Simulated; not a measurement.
# Magnetic order in a calculation of MnMoN₂

MnMoN₂ in the hexagonal space group P6₃/mmc. Collinear spins, PBEsol. Red arrows stand for moments up, blue ones for moments down; the arrows' direction in space is only a way to draw them. Other atoms are drawn small. Thin lines mark a cell that repeats in the calculation.

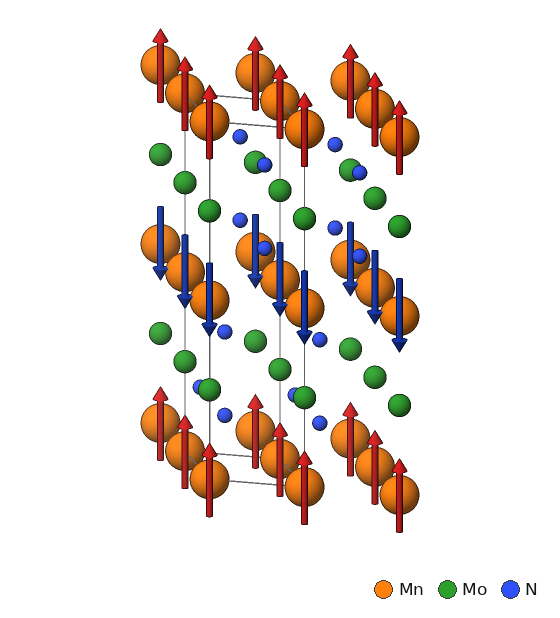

The Mn atoms carry 3.13 μB each, as the program attributes them to the atoms. Counted once each, as many moments point up as down, so the order is antiferromagnetic; the picture shows some atoms more than once. Seen from any one Mn atom, all six Mn at 2.92 Å are parallel; all six Mn at 5.07 Å are parallel; both Mn at 5.56 Å are antiparallel. Whether this order is the lowest in energy takes runs of other orders to tell.

Measured cost: 12 s on 4 threads of Arm Neoverse V1, shared host (SCF, PBEsol, spin-polarised, MnMoN2, 8 atoms, k-mesh 10×10×2, cutoff 420 eV).
